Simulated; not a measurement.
# KNiF₃: exchange against distance

KNiF₃ in the cubic space group Pm3̄m, with a = 4.000 Å. The couplings belong to the antiferromagnetic state, computed with PBE+U (a plane-wave cutoff of 420 eV and 3 × 6 × 6 k-points for the magnetic cell of 10 atoms), with U = 6 eV on Ni d; the moments are 1.73 μB on Ni, counted near the atoms alone. They come from small turns of the moments, whose directions were held while everything else could respond. Energies follow E = −Σ J(ij) e(i)·e(j) over all i ≠ j (each pair enters twice) with unit vectors e; J > 0 favours parallel moments.

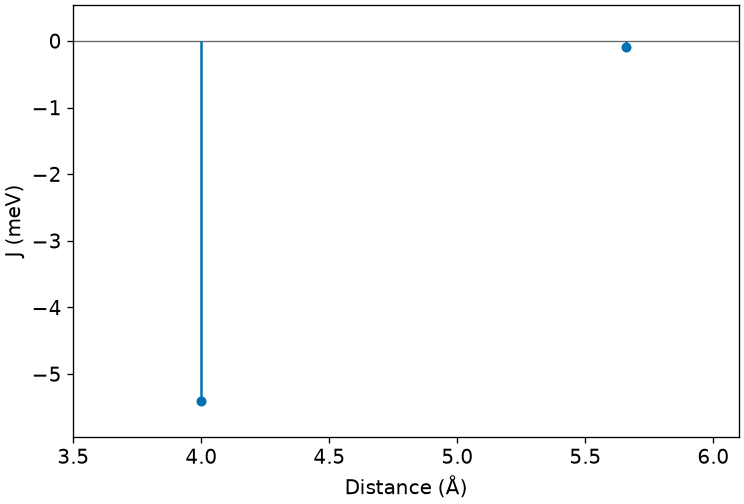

The strongest coupling, −5.40 meV, joins Ni–Ni pairs 4.00 Å apart (6 neighbours) and favours antiparallel moments. No pair farther apart than 4.00 Å has more than a tenth of the largest coupling (pairs were taken out to 12.0 Å). As a check, the couplings were set against total energies of other collinear orders: the costliest of the three lies 64.6 meV a magnetic atom above this state in self-consistent runs, and 64.8 meV by the couplings. The measured Néel temperature is about 245 K (arXiv:2110.13026).

Wall times of the underlying runs (PBE+U, spin-polarised, KNiF3, cutoff 420 eV), all on 4 threads of Intel Xeon Platinum 8581C at 2.10GHz (Emerald Rapids), shared host:

| run | atoms | k-mesh | wall time |
| --- | --- | --- | --- |
| SCF | 5 | 6×6×6 | 2.5 s |
| SCF | 10 | 6×3×6 | 2.8 s |
| SCF | 10 | 6×6×3 | 2.4 s |
| SCF, exchange couplings and bands, from a saved state | 10 | 3×6×6 | 3.2 min |

Each time is that of one step. Some steps read the files of earlier runs, which need not all be listed here.
